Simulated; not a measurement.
# Screening in InS (Pnnm)

Wanted: ε∞ of InS (Pnnm) from perturbation theory, a sum over states and the RPA step of G0W0, with cost.

Main program and level: unnamed code; linear response on LDA, plane waves, PAW.

The database entry behind the starting cell differs from later determinations by our own check (old, unrefined inner coordinates), so it need not match the best structure at ambient conditions.

### 1. The starting structure

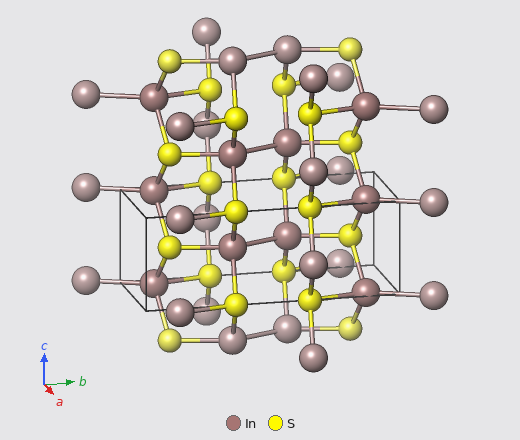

The starting structure, seen slightly off an axis (indium brown, sulfur yellow). 1×1×2 cells are drawn. Some periodic images of atoms are drawn too.

The cell and positions come from the Crystallography Open Database and are kept as given unless a step says otherwise. The default PAW set here is soft_2. Its files were made with PBE.

### 2. Response to a homogeneous field

The response to a uniform field gives ε∞, a yardstick for the screening that GW builds on its mesh.

This step: dielectric response by perturbation theory, LDA, plane waves, PAW.

input.yaml

```yaml
crystal:
  lattice:
    - [4.443, 0.0, 0.0]
    - [0.0, 10.642, 0.0]
    - [0.0, 0.0, 3.94]
  atoms:
    - { symbol: In, position: [0.125, 0.121, 0.0] }
    - { symbol: In, position: [0.875, 0.879, 0.0] }
    - { symbol: In, position: [0.625, 0.379, 0.5] }
    - { symbol: In, position: [0.375, 0.621, 0.5] }
    - { symbol: S, position: [0.995, 0.355, 0.0] }
    - { symbol: S, position: [0.005, 0.645, 0.0] }
    - { symbol: S, position: [0.495, 0.145, 0.5] }
    - { symbol: S, position: [0.505, 0.855, 0.5] }
kpoints:
  mp_grid: { grid: [6, 2, 6] }
hamiltonian:
  xc: lda
scf:
  occupations: { method: fixed }
dielectric: {}
```

Command:

```sh
$ dft run input.yaml --threads 3 --pin off --max-ram 92160MiB --backend cuda --events-out ev --progress --plain --runs-dir out --devices 1 --max-vram 13GiB  # rebuilt from the run's record
```

Numbers of over 12 decimals in the logs are rounded to 6 here.

The program printed:

```text
GPUs: using 1 of 1 available (devices: 1).
Engine: dft, x86_64-unknown-linux-gnu
Pseudopotentials: kind: paw
Pseudopotential: In, paw, valence charge 13, recommended cutoff 420 eV (normal), In.paw
Pseudopotential: S, paw, valence charge 6, recommended cutoff 420 eV (normal), S.paw
Functional definition: SPW92
  exchange = slater_x
  correlation = pw_c
device memory: the entry about to start is reckoned to put 2.7 GiB on a device that reports 37.5 GiB free (of which the cap on the GPU budget leaves the run 13.0 GiB)
GPU FFT provider: cuFFT
GPU libraries: cuBLAS 13.8.2, cuFFT 12.4.0, cuSOLVER 12.3.4
Crystal: 8 atoms, lattice volume = 186.293 Å³
Basis set: ecut = 420 eV, 3645 PW (Γ), exchange–correlation on 60×144×60 points (8 copies of the dense FFT grid, shifted against one another)
Bands: 46, of which v1, the nominal top of the filled ones, is band 38 counted from 1 (37 counted from 0)
Symmetry: 8 space group operations
k-points: 40 of 72 (irreducible under 1 space group operation, time reversal used)
Non-local potential: In, projectors of the file, l = 0: 2, l = 1: 2, l = 2: 2, l = 3: 2
Non-local potential: S, projectors of the file, l = 0: 2, l = 1: 2, l = 2: 2
PAW form: soft (Blöchl's): semilocal exchange-correlation on the pseudo side does not see the compensation charge
PAW frozen core: In, regenerated for the run's functional, and the local potential with it (the file was generated under x = pbe(κ = 0.804, μ = 0.219515), c = pbe(β = 0.066725))
PAW frozen core: S, regenerated for the run's functional, and the local potential with it (the file was generated under x = pbe(κ = 0.804, μ = 0.219515), c = pbe(β = 0.066725))
PAW one-centre angular grid: In, 590 points (default); XC on 64 Gauss nodes
PAW one-centre angular grid: S, 110 points (default); XC on 64 Gauss nodes
Initial density: superposition of atomic densities (neutral atoms: chi_scale 0, normalization atom), corrected by the library's trained network
Initial wavefunctions: pseudopotential atomic-orbital guess
GPU buffer pool allocated for 64800 grid points (all kernels)
GPU transforms: local potential and band sums: pruned to the plane-wave sphere, on 30×72×27
Functional: x = slater, c = lda
SCF iter   1: F=—  HF=-25311.030210 eV  |F-HF|=—  |Δ(HF+E_count)|=         —  Δρ=9.40e-3  dr2=2.15e-1  ethr=1.77e-3  ⟨swp⟩=5.0  Hψ=5924  notcnv=0  defer=237
preconditioner: auto → Resta (q_TF=auto, 2.350 Å⁻¹)  ε∞=4.2  [insulator: Δε(μ)=0.866 eV  Ē_g=13.224 eV  n_scr=42 (ndim 8)  ℏωp=23.7 eV  f_vac=0.000  ε∞_Penn≈4.2]
SCF iter   2: F=—  HF=-25310.973045 eV  |F-HF|=—  |Δ(HF+E_count)|=   5.72e-2  Δρ=3.75e-3  dr2=2.64e-2  ethr=2.82e-4  ⟨swp⟩=2.8  Hψ=2678  notcnv=0  defer=240
SCF iter   3: F=—  HF=-25310.964674 eV  |F-HF|=—  |Δ(HF+E_count)|=   8.37e-3  Δρ=8.42e-4  dr2=1.22e-3  ethr=3.47e-5  ⟨swp⟩=3.0  Hψ=3323  notcnv=0  defer=240
SCF iter   4: F=—  HF=-25310.964385 eV  |F-HF|=—  |Δ(HF+E_count)|=   2.89e-4  Δρ=1.70e-4  dr2=5.13e-5  ethr=1.61e-6  ⟨swp⟩=2.0  Hψ=2283  notcnv=0  defer=240
SCF iter   5: F=—  HF=-25310.964273 eV  |F-HF|=—  |Δ(HF+E_count)|=   1.12e-4  Δρ=4.87e-5  dr2=4.05e-6  ethr=6.75e-8  ⟨swp⟩=2.0  Hψ=3054  notcnv=0  defer=187
SCF iter   6: F=—  HF=-25310.964458 eV  |F-HF|=—  |Δ(HF+E_count)|=   1.84e-4  Δρ=7.33e-6  dr2=1.27e-7  ethr=5.32e-9  ⟨swp⟩=1.5  Hψ=1884  notcnv=0  defer=132
SCF iter   7: F=—  HF=-25310.964458 eV  |F-HF|=—  |Δ(HF+E_count)|=   4.02e-8  Δρ=2.08e-6  dr2=8.58e-9  ethr=1.67e-10  ⟨swp⟩=3.0  Hψ=3296  notcnv=0  defer=132
SCF iter   8: F=—  HF=-25310.964458 eV  |F-HF|=—  |Δ(HF+E_count)|=   1.20e-9  Δρ=4.92e-7  dr2=5.73e-10  ethr=1.13e-11  ⟨swp⟩=2.0  Hψ=3242  notcnv=0  defer=132
SCF iter   9: F=-25310.964458 eV  HF=-25310.964458 eV  |F-HF|=7.28e-12  |Δ(HF+E_count)|=  2.18e-11  Δρ=9.25e-8  dr2=1.96e-11  ethr=1.00e-12  ⟨swp⟩=10.3  Hψ=6914  notcnv=0
SCF 1 converged in 9 iterations: F = -25310.964458 eV  dr2 = 1.96e-11
  greatest PAW one-centre occupation: 0.984 electrons in one spin orbital (limit 2), on the In atom at site 3 (counted from 0), in its partial waves of l = 2
the response reads at least the filled bands of the reference SCF and the lowest empty band at each k-point, and that SCF's band table does not vouch for those bands. The notice of the band table in this run's record says why
device memory: the entry about to start is reckoned to put 0.1 GiB (of the 0.2 GiB reckoned in all, the device holds 0.2 GiB already) on a device that reports 36.0 GiB free (of which the cap on the GPU budget leaves the run 12.9 GiB)
device memory: the entry about to start is reckoned to put 2.3 GiB (of the 2.5 GiB reckoned in all, the device holds 0.2 GiB already) on a device that reports 35.9 GiB free (of which the cap on the GPU budget leaves the run 12.9 GiB)
DFPT response loops at Γ: preconditioner auto → Resta (q_TF=auto, 2.350 Å⁻¹)  ε∞=8.1 (no band partly filled); β = 1.00, the filter's whole step (`scf.mixing.beta` (0.50) is not read by the response loops at its default; to damp them type it under 1.00, their step now; it binds the ground state too); Broyden in place of MSR1
── the response to a field inside a basis, on 12×6×12 k-points: an SCF that follows is theirs, and a resumed run solves both again ──
device memory: the entry about to start is reckoned to put 0.8 GiB on a device that reports 41.2 GiB free (of which the cap on the GPU budget leaves the run 12.9 GiB)
GPU FFT provider: cuFFT
GPU libraries: cuBLAS 13.8.2, cuFFT 12.4.0, cuSOLVER 12.3.4
Bands: 39, of which v1, the nominal top of the filled ones, is band 38 counted from 1 (37 counted from 0)
k-points: 108 of 864
Initial density: handed on by an earlier stage of this run
Initial wavefunctions: pseudopotential atomic-orbital guess (no wavefunctions were taken with the density)
GPU buffer pool allocated for 64800 grid points (all kernels)
GPU transforms: band sums: pruned to the plane-wave sphere, on 30×72×27
Eigensolver: Dense (108 Hₖ)
SCF iter   1: F=—  HF=-25310.835539 eV  |F-HF|=—  |Δ(HF+E_count)|=         —  Δρ=3.82e-4  dr2=1.11e-4  ethr=1.00e-1
preconditioner: auto → Resta (q_TF=auto, 2.350 Å⁻¹)  ε∞=5.2  [insulator: Δε(μ)=0.726 eV  Ē_g=11.542 eV  n_scr=42 (ndim 8)  ℏωp=23.7 eV  f_vac=0.000  ε∞_Penn≈5.2]
SCF iter   2: F=—  HF=-25310.835530 eV  |F-HF|=—  |Δ(HF+E_count)|=   9.41e-6  Δρ=2.04e-4  dr2=3.40e-5  ethr=1.46e-7
SCF iter   3: F=—  HF=-25310.835530 eV  |F-HF|=—  |Δ(HF+E_count)|=   1.46e-8  Δρ=2.45e-5  dr2=9.01e-7  ethr=4.47e-8
SCF iter   4: F=-25310.835530 eV  HF=-25310.835530 eV  |F-HF|=3.94e-9  |Δ(HF+E_count)|=   5.52e-8  Δρ=5.19e-6  dr2=5.35e-8  ethr=1.19e-9
SCF 1 converged in 4 iterations: F = -25310.835530 eV  dr2 = 5.35e-8
  greatest PAW one-centre occupation: 0.983 electrons in one spin orbital (limit 2), on the In atom at site 2 (counted from 0), in its partial waves of l = 2
device memory: the entry about to start is reckoned to put 0.1 GiB (of the 0.5 GiB reckoned in all, the device holds 0.4 GiB already) on a device that reports 35.9 GiB free (of which the cap on the GPU budget leaves the run 12.5 GiB)
device memory: the entry about to start is reckoned to put 4.8 GiB on a device that reports 36.2 GiB free (of which the cap on the GPU budget leaves the run 12.7 GiB)
DFPT response loops at Γ: preconditioner auto → Resta (q_TF=auto, 2.350 Å⁻¹)  ε∞=9.1 (no band partly filled); β = 1.00, the filter's whole step (`scf.mixing.beta` (0.50) is not read by the response loops at its default; to damp them type it under 1.00, their step now; it binds the ground state too); Broyden in place of MSR1
SCF converged after 9 iterations
Free energy (F): -25310.964458 eV
Harris-Foulkes:  -25310.964458 eV  (|F-HF|=7.28e-12)
Internal energy: -25310.964458 eV  (E = F + TS)
E sigma→0 (E₀):  -25310.964458 eV
Fermi energy:    7.433686 eV
--- Per-component energies (eV) ---
  E_band       = -178.012597
  E_kinetic    = 1399.720691
  E_local      = -5327.672146  (includes V_loc(G=0)·N_el)
  E_nonlocal   = 1600.679361
  E_hartree    = 2069.805717
  E_xc         = -1236.990136
  E_vxc        = -752.682734  (∫ρ·V_xc dr)
  E_paw        = -18338.521820  (= ΣΔE_a)
  E_vpaw       = -1237.669264  (= ΣTr[D̂ρ^β])
  E_aug_tail   = 0.000107  (compensation charges beyond the density's cutoff)
  E_ewald      = -5479.737168
  E_core_change = 1.750936  (= ΣΔE_core)
  E_smearing   = -0.000000  (= −TS)
  E_closure    = 0.000000  (closes the sum)
  Σ components = -25310.964458   (vs F -25310.964458, Δ=0.00e0)
--- Band table (eV; the first three rows and the last of 40) ---
  k-point 0: bands = [... 34 lower, 5.6676, 6.1623, 6.2814, 6.5090, 8.6200, 9.7730, 10.5295, 10.8022, ... 4 higher]
  k-point 1: bands = [... 34 lower, 5.9191, 6.2127, 6.2695, 6.4165, 9.1619, 9.8202, 10.6968, 10.9972, ... 4 higher]
  k-point 2: bands = [... 34 lower, 6.1263, 6.1964, 6.2851, 6.7375, 9.3516, 9.9335, 10.1076, 10.7083, ... 4 higher]
  k-point 39: bands = [... 34 lower, 4.7062, 4.7062, 6.4606, 6.4606, 8.3559, 8.3559, 11.4077, 11.4077, ... 4 higher]
--- Dielectric response (ions clamped): 3 representative field directions + reference, inside a basis on a mesh of 864 k-points (Σ response iterations 15) ---
  ε∞ (high-frequency dielectric tensor):
        9.688957     0.000000     0.000000
        0.000000    15.248842     0.000000
        0.000000     0.000000     9.689420
  Born effective charges Z* (e; rows j = field, columns β = displacement):
    site 0:
         2.58209   -0.47984    0.00000
         0.36899    2.90440    0.00000
         0.00000    0.00000    2.94971
    site 1:
         2.58209   -0.47984    0.00000
         0.36899    2.90440    0.00000
         0.00000    0.00000    2.94971
    site 2:
         2.58209    0.47984    0.00000
        -0.36899    2.90440    0.00000
         0.00000    0.00000    2.94971
    site 3:
         2.58209    0.47984    0.00000
        -0.36899    2.90440    0.00000
         0.00000    0.00000    2.94971
    site 4:
        -2.58209    0.62845    0.00000
         0.51891   -2.90440    0.00000
         0.00000    0.00000   -2.94971
    site 5:
        -2.58209    0.62845    0.00000
         0.51891   -2.90440    0.00000
         0.00000    0.00000   -2.94971
    site 6:
        -2.58209   -0.62845    0.00000
        -0.51891   -2.90440    0.00000
         0.00000    0.00000   -2.94971
    site 7:
        -2.58209   -0.62845    0.00000
        -0.51891   -2.90440    0.00000
         0.00000    0.00000   -2.94971
  Z* charge neutrality: 5.018e-2 e pre-enforcement
  solved inside a basis spanned on kpoints, on 12×6×12 k-points: ε∞ is read to err by 1.2e-1, Z* by 2.4e-2 e (field_mesh: kpoints solves on kpoints); Z* is corrected for what the basis lacks
```

Elapsed: 59 s, on 1 × NVIDIA H100 80GB HBM3 (shared by 6 runs) with 3 threads of AMD EPYC 7R13 (Zen 3), shared host; peak memory 4.8 GiB.

This step gave:

| Quantity | Value |
| --- | --- |
| stated error of ε∞ | 0.12 |

One over ε∞ averages 0.09, well under the quarter of exact exchange in PBE0, which by this rule of thumb may open the gap too far.

High-frequency dielectric tensor:

```
 9.69  0.00  0.00
 0.00 15.25  0.00
 0.00  0.00  9.69
```

Born effective charge (e), principal values of the symmetric part by kind of site:

```tsv
atom	atoms with these values	low	middle	high	mean
In1	4	2.57	2.91	2.95	2.81
S5	4	-3.34	-2.95	-2.15	-2.81
```

In full for S5:

```
-2.58  0.63  0.00
 0.52 -2.90  0.00
 0.00  0.00 -2.95
```

### 3. Independent-particle spectrum

The independent-particle spectrum shows where the oscillator strength lies, before excitons and local fields.

This step: independent-particle optics on LDA, plane waves, PAW.

input.yaml: that of step 2 with these lines changed.

```diff
@@ -20,2 +20,4 @@
   occupations: { method: fixed }
-dielectric: {}
+  n_extra_bands: 127
+output:
+  optics: { e_range: [0, 25], de: 0.1, sigma: 0.2 }
```

The program printed:

```text
[...]
GPUs: using 1 of 1 available (devices: 1).
[...]
GPU FFT provider: cuFFT
GPU libraries: cuBLAS 13.8.2, cuFFT 12.4.0, cuSOLVER 12.3.4
Crystal: 8 atoms, lattice volume = 186.293 Å³
Basis set: ecut = 420 eV, 3645 PW (Γ)
Bands: 165, of which v1, the nominal top of the filled ones, is band 38 counted from 1 (37 counted from 0)
[... 1 set-up line as in the run before ...]
[...]
k-points: 32 of 72
[...]
GPU buffer pool allocated for 58320 grid points (all kernels)
[...]
SCF iter   1: F=—  HF=-25311.034248 eV  |F-HF|=—  |Δ(HF+E_count)|=         —  Δρ=9.13e-3  dr2=2.06e-1  ethr=1.77e-3  ⟨swp⟩=4.0  Hψ=18161  notcnv=0  defer=3944
[...]
SCF iter  10: F=-25310.964452 eV  HF=-25310.964452 eV  |F-HF|=3.64e-12  |Δ(HF+E_count)|=  1.46e-11  Δρ=1.90e-8  dr2=4.95e-13  ethr=1.00e-12  ⟨swp⟩=12.8  Hψ=43434  notcnv=0
SCF 1 converged in 10 iterations: F = -25310.964452 eV  dr2 = 4.95e-13
[...]
Optics k sum: 0 of 32 k-points
Optics k sum: 2 of 32 k-points
[...]
Optics k sum: 32 of 32 k-points
[...]
SCF converged after 10 iterations
Free energy (F): -25310.964452 eV
[...]
Internal energy: -25310.964452 eV  (E = F + TS)
E sigma→0 (E₀):  -25310.964452 eV
Fermi energy:    7.433686 eV
[...]
--- Band table (eV; the first three rows and the last of 32) ---
  k-point 0: bands = [... 34 lower, 5.6676, 6.1623, 6.2814, 6.5090, 8.6200, 9.7730, 10.5295, 10.8022, ... 123 higher]
  k-point 1: bands = [... 34 lower, 5.9191, 6.2127, 6.2695, 6.4165, 9.1619, 9.8202, 10.6968, 10.9972, ... 123 higher]
  k-point 2: bands = [... 34 lower, 6.1263, 6.1964, 6.2851, 6.7375, 9.3516, 9.9335, 10.1076, 10.7083, ... 123 higher]
  k-point 31: bands = [... 34 lower, 4.7062, 4.7062, 6.4606, 6.4606, 8.3559, 8.3559, 11.4077, 11.4077, ... 123 higher]
```

It took 73 s on 1 × NVIDIA H100 80GB HBM3 (shared by 6 runs) with 3 threads; peak memory 2.8 GiB.

This step gave:

* ε∞ without local fields (xx, yy, zz): 10.88, 16.15, 10.39
* electrons in the f-sum (xx, yy, zz): 63.54, 63.20, 63.36
* bands in the explicit sum (the static value is completed to all bands): 165

The sum gives ε∞ = 10.88, 16.15 and 10.39 without local fields.

The ε₂ has structure finer than the step of the table below, so its rows give means over 2.5 eV, whole bins alone (the curve runs from 0 to 25 eV). Peaks (eV: height): xx 4.30: 14.0; yy 2.50: 26.1; zz 3.80: 16.4.

Independent particles, no local fields, Gaussian width 0.2 eV. ε₂ against photon energy; means over each step:

```tsv
photon energy (eV)	xx	yy	zz
2.5	7.82	17.4	7.12
5.0	10.3	6.65	11.3
7.5	4.39	4.26	4.72
10.0	2.25	1.88	1.99
12.5	0.916	0.885	0.762
15.0	0.499	0.450	0.487
17.5	0.466	0.502	0.440
20.0	0.381	0.332	0.356
22.5	0.230	0.235	0.233
```

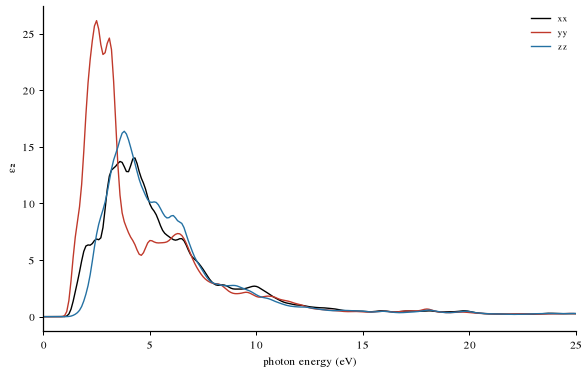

ε₂ against photon energy.

The loss function has structure finer than the step of the table below, so its rows give means over 2 eV, whole bins alone (the curve runs from 0 to 25 eV). Peaks (eV: height): xx 15.2: 2.23, 20.2: 1.58; yy 15.1: 2.33, 18.5: 1.77; zz 15.3: 2.34, 18.6: 1.56, 20.2: 1.44.

Independent particles, no local fields, Gaussian width 0.2 eV. The loss function by photon energy; means over each step:

```tsv
photon energy (eV)	xx	yy	zz
2	0.0216	0.0209	0.0121
4	0.0659	0.108	0.0631
6	0.131	0.143	0.108
8	0.235	0.224	0.201
10	0.337	0.402	0.306
12	0.612	0.580	0.628
14	1.48	1.71	1.61
16	1.81	1.75	1.97
18	1.33	1.37	1.29
20	1.26	1.19	1.18
22	0.613	0.631	0.602
24	0.486	0.460	0.501
```

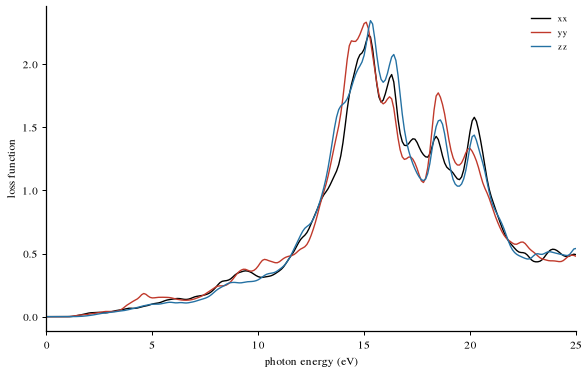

Loss function, plotted against photon energy.

### 4. RPA screening from the G0W0 run

Now the one-shot GW correction: screening in the RPA, then the self-energy of the levels asked for.

This step: G0W0 on LDA, plane waves, PAW.

input.yaml, the sections that differ from step 3:

```yaml
kpoints:
  mp_grid: { grid: [4, 2, 4] }
scf:
  occupations: { method: fixed }
gw:
  n_empty_bands: 1021
  ecut_chi: 180.0
  qp_bands: [v2, c2]
  qp_kpoints: band_edges
  screening: { model: contour_deformation }
# crystal, hamiltonian: as in step 3
# output: removed
```

The program printed:

```text
GPUs: using 1 of 1 available (devices: 1).
[...]
GPU FFT provider: cuFFT
GPU libraries: cuBLAS 13.8.2, cuFFT 12.4.0, cuSOLVER 12.3.4
Crystal: 8 atoms, lattice volume = 186.293 Å³
Basis set: ecut = 420 eV, 3645 PW (Γ)
Bands: 46, of which v1, the nominal top of the filled ones, is band 38 counted from 1 (37 counted from 0)
[... 1 set-up line as in the run before ...]
[...]
k-points: 18 of 32
[...]
2    40      9.3292    -7.9745    -3.8036   -11.9677  0.7786     9.5194     9.5189  root
[...]
17    37      6.4602   -16.7579     1.5348   -14.7693  0.7381     6.0018     6.0063  root
    17    38      6.4602   -16.7579     1.5348   -14.7693  0.7381     6.0018     6.0063  root
    17    39      8.3556   -10.4673    -3.7238   -14.4998  0.7697     8.6655     8.6644  root
    17    40      8.3556   -10.4673    -3.7238   -14.4998  0.7697     8.6655     8.6644  root
[key lines of the parts left out:]
SCF converged after 7 iterations
Free energy (F): -25310.959558 eV
Fermi energy:    7.329736 eV
```

Elapsed: 59 s, on 1 × NVIDIA H100 80GB HBM3 (shared by 6 runs) with 3 threads; peak memory 5 GiB; 1.7 min of CPU time.

Numbers from this step:

- bands summed: 1059
- RPA ε∞ on this mesh (eigenvalues): 9.066, 9.348, 16.19
- plane waves in the screening matrix: 1043
- G0W0 gap on the mesh: 1.677 eV
- k of the valence top: -0.5, -0.5, 0
- k of the conduction bottom: 0, -0.5, 0
- starting gap on the mesh: 1.026 eV
- least direct G0W0 gap on the computed points: 2.507 eV

The gap on the mesh goes from 1.03 eV to 1.68 eV, a correction of +0.65 eV, though a band edge has moved to another state.

Mean over the mesh in bins of 0.25 1/Å. Table of static inverse dielectric function, diagonal by length of q+G:

```tsv
length of q+G (Å⁻¹)	static inverse dielectric function, diagonal
0.32	0.120
0.80	0.252
1.24	0.388
1.76	0.534
2.24	0.656
2.76	0.757
3.26	0.826
3.75	0.878
4.25	0.916
4.76	0.943
5.25	0.960
5.75	0.973
6.25	0.982
6.75	0.988
```

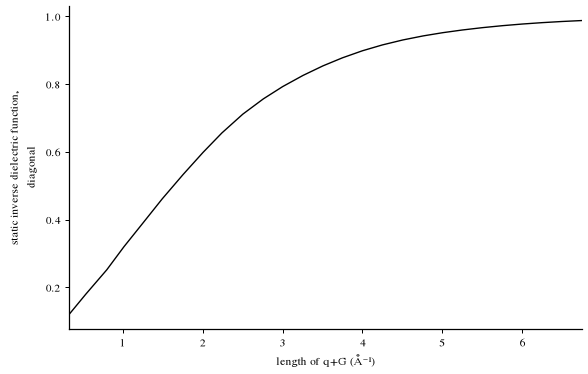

Static inverse dielectric function, diagonal against length of q+G.

### 5. The values together

Times are wall times on 1 × NVIDIA H100 80GB HBM3 (shared by 6 runs) with 3 threads of AMD EPYC 7R13 (Zen 3), shared host, good to a factor of about two.

```tsv
method	mesh	ε∞, low	middle	high	mean	time
perturbation theory (local fields and xc kernel)	6×2×6 (response on 864 points)	9.69	9.69	15.25	11.54	59 s
sum over states (no local fields)	6×2×6	10.39	10.88	16.15	12.47	73 s
RPA with local fields, on the GW mesh	4×2×4	9.07	9.35	16.19	11.53	59 s
```

### 6. What came out

```yaml
perturbation_theory_local_fields_and_xc_kernel: 9.69, 9.69, 15.25
sum_over_states_no_local_fields: 10.39, 10.88, 16.15
rpa_with_local_fields_on_the_gw_mesh: 9.07, 9.35, 16.19
```

In words: Mean Born effective charge: In1 2.81, S5 -2.81 e. The ε₂ (xx) has its highest peak at 4.3 eV. The most distinct maxima of the loss function (xx) lie at 15.2 and 20.2 eV, the highest at 15.2 eV. The sum without local fields gives 12.47 in the mean against 11.54 by perturbation theory; local fields lower ε∞ and the xc kernel gives part of it back, though the sum also carries the error of its own mesh. The RPA values on the 4×2×4 mesh average 1.00 times those of perturbation theory (means 11.53 and 11.54, which can hide unlike anisotropies). Without the xc kernel RPA should lie a little lower; here the means agree. LDA usually puts the gap too low, which tends to raise ε∞. Ions are clamped, so the lattice part of the static constant is not in these numbers.

[Paths, hosts, dates, memory and timing lines, banners, echoed tables and standing remarks are left out of the program output.]

[Logs are printed without paths, hosts, clocks, repeated set-up lines and the standing remarks that a program may print on its own settings, such as how far it seeks lower states.]

[Runs of the session that timed out or met a known fault of the program may be left out.]

[Cells called generated may have been cut or substituted from an entry of the Crystallography Open Database or the Materials Project.]

[Hosts, paths, dates, database ids (printed as entryN), source tags and the programs' standing remarks are cut or masked in the printed files.]
